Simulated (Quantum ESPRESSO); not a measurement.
# FePt₃: fixed-moment calculation

Isoferroplatinum (FePt₃) (space group Pm3̄m, No. 221), a = 3.864 Å. The total spin moment was held at a series of values (the cell holds 4 atoms), computed with PBEsol in Quantum ESPRESSO (a plane-wave cutoff of 544 eV and 8 × 8 × 8 k-points). The second plot shows the slope dE/dM, which is the magnetic field needed to hold each moment (1 meV/μB is 17.3 T). Energies count from the state without a moment.

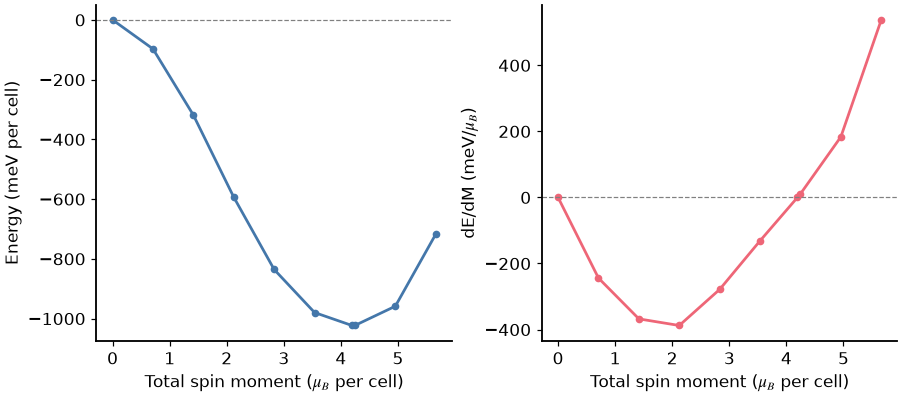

The energy falls as soon as a moment forms, so the state without spin is unstable, as by Stoner's criterion. A run with a free moment settles at 4.19 μB per cell, where the slope vanishes. The lowest point of the curve is 1020 meV below the state without spin. Holding 5.66 μB would take about 9300 T, far more than any laboratory magnet gives. Antiferromagnetic orders need runs of their own, so this doesn't tell whether one of them lies lower.

Measured cost of this study's runs, whether or not they are used above (Quantum ESPRESSO's pw.x, SCF, PBEsol, spin-polarised, FePt3, 4 atoms, k-mesh 8×8×8, cutoff 544.2 eV): 10 runs, 53 s to 1.7 min each, on 2 MPI ranks of Arm Neoverse V1, shared host.

[This study's Quantum ESPRESSO runs used version 7.5.]
